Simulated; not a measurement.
## Geometry relaxation of Mn (part 1 of 3)

- system: Mn (P6₃/mmc, 4 atoms in the cell)
- method: DFT LDA, scalar-relativistic, plane waves, PAW, spin-polarised

The structure was made by swapping elements on the sites of another compound; it need not be a known phase. It belongs to a series of runs on one base structure; here: Si -> Mn on all its sites, cell and atoms relaxed. Figures and captions count atoms from 1; the log counts them from 0 in places.

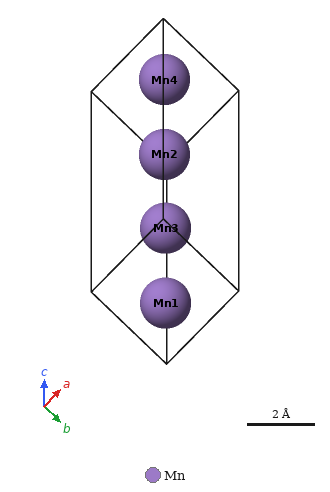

Figure 1. The structure as given in the input (spheres-only view of the cell of the calculation, seen at an oblique angle; atoms are numbered from 1 in the order of the input). An atom can appear more than once, as a periodic image.

### Input file
```yaml
crystal:
  lattice:
    - [4.4162461238, 0.0, 0.0]
    - [-2.2081230619, 3.8245813326, 0.0]
    - [0.0, 0.0, 7.3052290159]
  atoms:
    - { symbol: Mn, position: [0.3333333333, 0.6666666667, 0.0630332895], spin: 4.38 }
    - { symbol: Mn, position: [0.6666666667, 0.3333333333, 0.5630332895], spin: 4.38 }
    - { symbol: Mn, position: [0.3333333333, 0.6666666667, 0.4369667105], spin: 4.38 }
    - { symbol: Mn, position: [0.6666666667, 0.3333333333, 0.9369667105], spin: 4.38 }
basis:
  ecutwfc: 420
kpoints:
  mp_grid: { grid: [12, 12, 6] }
hamiltonian:
  xc: lda
scf:
  occupations: { method: gaussian, width: 0.1 }
output:
  forces: true
  stress: true
  eigenvalues: true
  populations: true
  write_density: true
  write_potential: true
  elf: true
  volumetric_format: npy
magnetization:
  spin_polarized: true
relax:
  adjacent_minimum: "off"
  f_tol: 0.01
  max_steps: 60
  cell: { stress_tol: 0.1 }
```

Launched with:
```bash
dft run input.yaml --threads 1 --pin off --max-ram 2560MiB --backend cpu --events-out ev --progress --plain --runs-dir out
```

### The program's output
```
Engine: dft, x86_64-unknown-linux-gnu
Pseudopotentials: kind: paw
Pseudopotential: Mn, paw, valence charge 15, recommended cutoff 420 eV (normal), Mn.paw
Functional definition: SPW92
  exchange = slater_x
  correlation = pw_c
Crystal: 4 atoms, lattice volume = 123.387 Å³
Basis set: ecut = 420 eV, 2419 PW (Γ)
Bands: 47, of which v1, the nominal top of the filled ones, is band 30 counted from 1 (29 counted from 0)
Symmetry: 24 space group operations
Space group: P63/mmc (ITA 194), of the structure as read, at distance tolerance 5.0e-5 Å
Magnetic group: BNS 194.263 (UNI 1493), of the structure as read, at distance tolerance 5.0e-5 Å
k-points: 76 of 864
Non-local potential: Mn, projectors of the file, l = 0: 3, l = 1: 2, l = 2: 3, l = 3: 1
PAW form: soft (Blöchl's): semilocal exchange-correlation on the pseudo side does not see the compensation charge
PAW frozen core: Mn, regenerated for the run's functional, and the local potential with it (the file was generated under x = pbe(κ = 0.804, μ = 0.2195149727645171), c = pbe(β = 0.06672455060314922))
PAW one-centre angular grid: Mn, 590 points (default); XC on 64 Gauss nodes
Initial density: superposition of atomic densities (chi_scale 0.1, normalization cell)
Starting moments: Σ|m| = 17.52 μB on 4 of 4 sites
Initial wavefunctions: pseudopotential atomic-orbital guess
Functional: x = slater, c = lda
iter 1 solved again at ethr=1.54e-3 eV; its pass at ethr=3.10e-3 eV (dr2=9.27e-1 eV) is discarded
SCF iter   1: F=—  HF=-15350.899817 eV  |F-HF|=—  |Δ(HF+E_count)|=         —  Δρ=2.09e-2 (↑2.09e-2 ↓8.00e-3)  dr2=9.19e-1  dr2_m=5.82e-2  M=17.641 μB ∫|m|=17.674 μB  β_m=0.30  ethr=1.54e-3  ⟨swp⟩=1.1  Hψ=35265  notcnv=0
Mixer restart at iter 1: flushing history
preconditioner: auto → Kerker (q_TF=auto, 2.419 Å⁻¹)  [metal: Δε(μ)=0.005 eV  Ē_g=5.177 eV  σ=0.100 eV  W_gap=0.03  n_scr=34 (ndim 8)  ℏωp=17.7 eV  f_vac=0.053  D(μ)=10.10/eV (n_scr^D=134)]
spin=Collinear: Kerker preconditioning applied to the charge; magnetization (m = ρ↑ − ρ↓) channel mixes plain (no charge-response kernel on spin).
SCF iter   2: F=—  HF=-15351.560253 eV  |F-HF|=—  |Δ(HF+E_count)|=   6.60e-1  Δρ=9.78e-3 (↑9.78e-3 ↓6.57e-3)  dr2=3.85e-1  dr2_m=6.52e-3  M=17.564 μB ∫|m|=17.604 μB  β_m=0.46  ethr=1.53e-3  ⟨swp⟩=2.7  Hψ=11385  notcnv=0
SCF iter   3: F=—  HF=-15352.200632 eV  |F-HF|=—  |Δ(HF+E_count)|=   6.40e-1  Δρ=6.09e-3 (↑2.85e-3 ↓6.09e-3)  dr2=1.39e-1  dr2_m=8.09e-3  M=17.406 μB ∫|m|=17.458 μB  β_m=0.57  ethr=6.42e-4  ⟨swp⟩=2.4  Hψ=12771  notcnv=0  defer=309
SCF iter   4: F=—  HF=-15352.289738 eV  |F-HF|=—  |Δ(HF+E_count)|=         —  Δρ=7.77e-3 (↑7.77e-3 ↓1.83e-3)  dr2=3.77e-2  dr2_m=1.97e-2  M=17.140 μB ∫|m|=17.205 μB  β_m=0.73  ethr=2.32e-4  ⟨swp⟩=2.3  Hψ=12315  notcnv=0  defer=493
Mixer restart at iter 4: flushing history
SCF iter   5: F=—  HF=-15352.298141 eV  |F-HF|=—  |Δ(HF+E_count)|=   8.40e-3  Δρ=2.19e-3 (↑2.19e-3 ↓1.07e-3)  dr2=1.35e-2  dr2_m=4.90e-4  M=17.178 μB ∫|m|=17.241 μB  β_m=0.65  ethr=6.29e-5  ⟨swp⟩=2.0  Hψ=13927  notcnv=0  defer=505
SCF iter   6: F=—  HF=-15352.291597 eV  |F-HF|=—  |Δ(HF+E_count)|=   6.54e-3  Δρ=1.29e-3 (↑1.29e-3 ↓7.67e-4)  dr2=3.92e-3  dr2_m=1.05e-4  M=17.184 μB ∫|m|=17.250 μB  β_m=0.73  ethr=2.25e-5  ⟨swp⟩=2.6  Hψ=12885  notcnv=0  defer=504
SCF iter   7: F=—  HF=-15352.292997 eV  |F-HF|=—  |Δ(HF+E_count)|=   1.40e-3  Δρ=4.28e-4 (↑2.65e-4 ↓4.28e-4)  dr2=7.07e-4  dr2_m=3.19e-5  M=17.200 μB ∫|m|=17.266 μB  β_m=0.87  ethr=6.53e-6  ⟨swp⟩=2.2  Hψ=9514  notcnv=0  defer=505
SCF iter   8: F=—  HF=-15352.293322 eV  |F-HF|=—  |Δ(HF+E_count)|=   3.25e-4  Δρ=1.29e-4 (↑1.29e-4 ↓9.35e-5)  dr2=9.65e-5  dr2_m=4.72e-6  M=17.210 μB ∫|m|=17.276 μB  β_m=0.93  ethr=1.18e-6  ⟨swp⟩=1.8  Hψ=8851  notcnv=0  defer=505
SCF iter   9: F=—  HF=-15352.293344 eV  |F-HF|=—  |Δ(HF+E_count)|=   2.22e-5  Δρ=2.59e-5 (↑2.07e-5 ↓2.59e-5)  dr2=5.98e-6  dr2_m=9.10e-8  M=17.212 μB ∫|m|=17.279 μB  β_m=0.97  ethr=1.61e-7  ⟨swp⟩=1.4  Hψ=7268  notcnv=0  defer=505
SCF iter  10: F=—  HF=-15352.293345 eV  |F-HF|=—  |Δ(HF+E_count)|=   1.04e-6  Δρ=1.06e-5 (↑8.33e-6 ↓1.06e-5)  dr2=4.47e-7  dr2_m=4.55e-8  M=17.213 μB ∫|m|=17.280 μB  β_m=0.98  ethr=9.96e-9  ⟨swp⟩=2.0  Hψ=8112  notcnv=0  defer=506
SCF iter  11: F=—  HF=-15352.293345 eV  |F-HF|=—  |Δ(HF+E_count)|=   2.31e-7  Δρ=4.11e-6 (↑1.85e-6 ↓4.11e-6)  dr2=2.94e-8  dr2_m=3.67e-9  M=17.213 μB ∫|m|=17.280 μB  β_m=0.99  ethr=7.45e-10  ⟨swp⟩=2.1  Hψ=9030  notcnv=0  defer=506
SCF iter  12: F=-15352.293345 eV  HF=-15352.293345 eV  |F-HF|=6.00e-11  |Δ(HF+E_count)|=   1.04e-8  Δρ=9.10e-7 (↑8.41e-7 ↓9.10e-7)  dr2=3.12e-9  dr2_m=9.01e-11  M=17.213 μB ∫|m|=17.280 μB  ethr=4.90e-11  ⟨swp⟩=10.7  Hψ=43137  notcnv=0
SCF 1 converged in 12 iterations: F = -15352.293345 eV  dr2 = 3.12e-9
  greatest PAW one-centre occupation: 1.004 electrons in one spin orbital (limit 2), on the Mn atom at site 3 (counted from 0), in its partial waves of l = 1
relax step   1: F+E_penalty+E_count = -15352.29334518 eV  Δ(F+E_penalty+E_count) = +0.000e0 eV  max|allowed force component| = 4.334e-2 eV/Å  Δτ_max = 0.0000 Å  P = -5.644 GPa  Ω = 123.387 Å³  (12 SCF iters, dr2 threshold 1.00e-7 eV, accepted)
Crystal: 4 atoms, lattice volume = 106.169 Å³
Basis set: ecut = 420 eV, 2045 PW (Γ)
Initial density: handed on by an earlier stage of this run
Starting moments: Σ|m| = 17.52 μB on 4 of 4 sites; this step starts from the density that it was given
Initial wavefunctions: those handed on with the density
iter 1 solved again at ethr=2.16e-5 eV; its pass at ethr=3.10e-3 eV (dr2=1.29e-2 eV) is discarded
SCF iter   1: F=—  HF=-15352.854129 eV  |F-HF|=—  |Δ(HF+E_count)|=         —  Δρ=1.46e-2 (↑1.46e-2 ↓1.36e-2)  dr2=1.32e-2  dr2_m=1.91e-1  M=16.417 μB ∫|m|=16.474 μB  β_m=0.30  ethr=2.16e-5  ⟨swp⟩=2.1  Hψ=35153  notcnv=0
preconditioner: auto → Kerker (q_TF=auto, 2.481 Å⁻¹)  [metal: Δε(μ)=0.002 eV  Ē_g=5.485 eV  σ=0.100 eV  W_gap=0.01  n_scr=22 (ndim 8)  ℏωp=19.1 eV  f_vac=0.029  D(μ)=10.40/eV (n_scr^D=134)]
spin=Collinear: Kerker preconditioning applied to the charge; magnetization (m = ρ↑ − ρ↓) channel mixes plain (no charge-response kernel on spin).
SCF iter   2: F=—  HF=-15352.860779 eV  |F-HF|=—  |Δ(HF+E_count)|=   6.65e-3  Δρ=1.03e-2 (↑1.00e-2 ↓1.03e-2)  dr2=1.23e-2  dr2_m=9.89e-2  M=16.391 μB ∫|m|=16.452 μB  β_m=0.65  ethr=2.16e-5  ⟨swp⟩=1.0  Hψ=7144  notcnv=0
SCF iter   3: F=—  HF=-15352.881426 eV  |F-HF|=—  |Δ(HF+E_count)|=   2.06e-2  Δρ=2.05e-3 (↑2.05e-3 ↓1.13e-3)  dr2=3.51e-3  dr2_m=1.86e-3  M=16.284 μB ∫|m|=16.361 μB  β_m=0.66  ethr=2.04e-5  ⟨swp⟩=2.5  Hψ=12961  notcnv=0
SCF iter   4: F=—  HF=-15352.879379 eV  |F-HF|=—  |Δ(HF+E_count)|=   2.05e-3  Δρ=7.25e-4 (↑7.25e-4 ↓3.69e-4)  dr2=2.06e-3  dr2_m=1.31e-4  M=16.281 μB ∫|m|=16.361 μB  β_m=0.76  ethr=5.84e-6  ⟨swp⟩=2.5  Hψ=11432  notcnv=0
SCF iter   5: F=—  HF=-15352.878879 eV  |F-HF|=—  |Δ(HF+E_count)|=   5.01e-4  Δρ=3.58e-4 (↑2.27e-4 ↓3.58e-4)  dr2=2.81e-4  dr2_m=1.28e-5  M=16.283 μB ∫|m|=16.363 μB  β_m=0.88  ethr=3.44e-6  ⟨swp⟩=2.0  Hψ=8692  notcnv=0
SCF iter   6: F=—  HF=-15352.878966 eV  |F-HF|=—  |Δ(HF+E_count)|=   8.74e-5  Δρ=1.35e-4 (↑7.84e-5 ↓1.35e-4)  dr2=4.46e-5  dr2_m=4.81e-6  M=16.289 μB ∫|m|=16.370 μB  β_m=0.94  ethr=4.68e-7  ⟨swp⟩=1.6  Hψ=8730  notcnv=0
SCF iter   7: F=—  HF=-15352.878974 eV  |F-HF|=—  |Δ(HF+E_count)|=   7.67e-6  Δρ=6.52e-5 (↑6.52e-5 ↓4.43e-5)  dr2=1.33e-5  dr2_m=1.52e-7  M=16.291 μB ∫|m|=16.372 μB  β_m=0.97  ethr=7.44e-8  ⟨swp⟩=2.3  Hψ=9928  notcnv=0
SCF iter   8: F=—  HF=-15352.878974 eV  |F-HF|=—  |Δ(HF+E_count)|=   1.59e-7  Δρ=1.80e-5 (↑1.69e-5 ↓1.80e-5)  dr2=1.24e-6  dr2_m=3.89e-9  M=16.290 μB ∫|m|=16.372 μB  β_m=0.98  ethr=2.22e-8  ⟨swp⟩=2.0  Hψ=9322  notcnv=0
SCF iter   9: F=—  HF=-15352.878974 eV  |F-HF|=—  |Δ(HF+E_count)|=   5.10e-9  Δρ=4.01e-6 (↑2.03e-6 ↓4.01e-6)  dr2=3.35e-8  dr2_m=4.35e-9  M=16.290 μB ∫|m|=16.372 μB  β_m=0.99  ethr=2.06e-9  ⟨swp⟩=2.0  Hψ=9108  notcnv=0
SCF iter  10: F=-15352.878974 eV  HF=-15352.878974 eV  |F-HF|=1.80e-10  |Δ(HF+E_count)|=   3.10e-9  Δρ=6.17e-7 (↑5.28e-7 ↓6.17e-7)  dr2=2.01e-9  dr2_m=1.33e-11  M=16.290 μB ∫|m|=16.372 μB  ethr=5.59e-11  ⟨swp⟩=5.1  Hψ=34192  notcnv=0
SCF 2 converged in 10 iterations: F = -15352.878974 eV  dr2 = 2.01e-9
relax step   2: F+E_penalty+E_count = -15352.87897364 eV  Δ(F+E_penalty+E_count) = -5.856e-1 eV  max|allowed force component| = 9.186e-3 eV/Å  Δτ_max = 0.0102 Å  P = -5.032 GPa  Ω = 106.169 Å³  energy of the carried Pulay correction = +2.431e-3 eV  (10 SCF iters, dr2 threshold 4.00e-7 eV, accepted)
[... from here on the SCF iterations and repeated set-up lines of each step are left out, up to the last step ...]
SCF 3 converged in 10 iterations: F = -15353.266920 eV  dr2 = 1.05e-8
relax step   3: F+E_penalty+E_count = -15353.26691967 eV  Δ(F+E_penalty+E_count) = -3.879e-1 eV  max|allowed force component| = 1.056e-3 eV/Å  Δτ_max = 0.0008 Å  P = -2.825 GPa  Ω = 91.382 Å³  energy of the carried Pulay correction = +4.831e-3 eV  (10 SCF iters, dr2 threshold 4.00e-7 eV, accepted)
SCF 4 converged in 10 iterations: F = -15356.837100 eV  dr2 = 9.33e-8
relax step   4: F+E_penalty+E_count = -15356.83709999 eV  Δ(F+E_penalty+E_count) = -3.570e0 eV  max|allowed force component| = 1.036e-1 eV/Å  Δτ_max = 0.0012 Å  P = -28.956 GPa  Ω = 78.611 Å³  energy of the carried Pulay correction = +7.187e-3 eV  (10 SCF iters, dr2 threshold 4.00e-7 eV, accepted)
SCF 5 converged in 9 iterations: F = -15358.816659 eV  dr2 = 2.09e-7
relax step   5: F+E_penalty+E_count = -15358.81665948 eV  Δ(F+E_penalty+E_count) = -1.980e0 eV  max|allowed force component| = 1.531e-1 eV/Å  Δτ_max = 0.0049 Å  P = -20.705 GPa  Ω = 66.323 Å³  energy of the carried Pulay correction = +9.748e-3 eV  (9 SCF iters, dr2 threshold 4.00e-7 eV, accepted)
SCF 6 converged in 9 iterations: F = -15359.635808 eV  dr2 = 3.36e-8
relax step   6: F+E_penalty+E_count = -15359.63580804 eV  Δ(F+E_penalty+E_count) = -8.191e-1 eV  max|allowed force component| = 3.478e-1 eV/Å  Δτ_max = 0.0290 Å  P = +0.642 GPa  Ω = 55.675 Å³  energy of the carried Pulay correction = +1.223e-2 eV  (9 SCF iters, dr2 threshold 4.00e-7 eV, accepted)
SCF 7 converged in 8 iterations: F = -15360.104552 eV  dr2 = 5.40e-8
relax step   7: F+E_penalty+E_count = -15360.10455248 eV  Δ(F+E_penalty+E_count) = -4.687e-1 eV  max|allowed force component| = 3.045e-1 eV/Å  Δτ_max = 0.0710 Å  P = +1.342 GPa  Ω = 54.138 Å³  energy of the carried Pulay correction = +1.261e-2 eV  (8 SCF iters, dr2 threshold 4.00e-7 eV, accepted)
SCF 8 converged in 8 iterations: F = -15360.779335 eV  dr2 = 2.31e-8
relax step   8: F+E_penalty+E_count = -15360.77933455 eV  Δ(F+E_penalty+E_count) = -6.748e-1 eV  max|allowed force component| = 6.984e-1 eV/Å  Δτ_max = 0.0401 Å  P = +2.206 GPa  Ω = 52.164 Å³  energy of the carried Pulay correction = +1.311e-2 eV  (8 SCF iters, dr2 threshold 4.00e-7 eV, accepted)
SCF 9 converged in 10 iterations: F = -15361.536232 eV  dr2 = 1.04e-10
relax step   9: F+E_penalty+E_count = -15361.53623204 eV  Δ(F+E_penalty+E_count) = -7.569e-1 eV  max|allowed force component| = 5.517e-1 eV/Å  Δτ_max = 0.0544 Å  P = -1.980 GPa  Ω = 50.350 Å³  energy of the carried Pulay correction = +1.357e-2 eV  (10 SCF iters, dr2 threshold 4.00e-7 eV, accepted)
SCF 10 converged in 9 iterations: F = -15362.292300 eV  dr2 = 1.02e-8
relax step  10: F+E_penalty+E_count = -15362.29229969 eV  Δ(F+E_penalty+E_count) = -7.561e-1 eV  max|allowed force component| = 1.001e0 eV/Å  Δτ_max = 0.0461 Å  P = +0.915 GPa  Ω = 46.723 Å³  energy of the carried Pulay correction = +1.453e-2 eV  (9 SCF iters, dr2 threshold 4.00e-7 eV, accepted)
SCF 11 converged in 9 iterations: F = -15363.282453 eV  dr2 = 8.36e-9
relax step  11: F+E_penalty+E_count = -15363.28245317 eV  Δ(F+E_penalty+E_count) = -9.902e-1 eV  max|allowed force component| = 8.301e-1 eV/Å  Δτ_max = 0.1301 Å  P = -0.511 GPa  Ω = 42.925 Å³  energy of the carried Pulay correction = +1.555e-2 eV  (9 SCF iters, dr2 threshold 4.00e-7 eV, accepted)
SCF 12 converged in 10 iterations: F = -15363.290015 eV  dr2 = 3.99e-9
relax step  12: F+E_penalty+E_count = -15363.29001506 eV  Δ(F+E_penalty+E_count) = -7.562e-3 eV  max|allowed force component| = 1.867e0 eV/Å  Δτ_max = 0.1565 Å  P = +43.626 GPa  Ω = 37.927 Å³  energy of the carried Pulay correction = +1.695e-2 eV  (10 SCF iters, dr2 threshold 4.00e-7 eV, accepted)
SCF 13 converged in 12 iterations: F = -15363.721066 eV  dr2 = 9.80e-10
relax step  13: F+E_penalty+E_count = -15363.72106558 eV  Δ(F+E_penalty+E_count) = -4.311e-1 eV  max|allowed force component| = 3.297e-1 eV/Å  Δτ_max = 0.1192 Å  P = -2.812 GPa  Ω = 42.058 Å³  energy of the carried Pulay correction = +1.579e-2 eV  (12 SCF iters, dr2 threshold 4.00e-7 eV, accepted)
SCF 14 converged in 11 iterations: F = -15363.758048 eV  dr2 = 3.38e-8
relax step  14: F+E_penalty+E_count = -15363.75804824 eV  Δ(F+E_penalty+E_count) = -3.698e-2 eV  max|allowed force component| = 4.396e-1 eV/Å  Δτ_max = 0.0202 Å  P = -1.356 GPa  Ω = 41.818 Å³  energy of the carried Pulay correction = +1.586e-2 eV  (11 SCF iters, dr2 threshold 4.00e-7 eV, accepted)
SCF 15 converged in 12 iterations: F = -15363.835443 eV  dr2 = 3.33e-11
```

Cost: the LDA cell relaxation behind this (4 atoms in its input) took 6.7 min of wall time on one thread of AMD EPYC 9R45 (Zen 5), with a peak memory of 0.87 GiB. The host was shared with other jobs. The program was a development build.
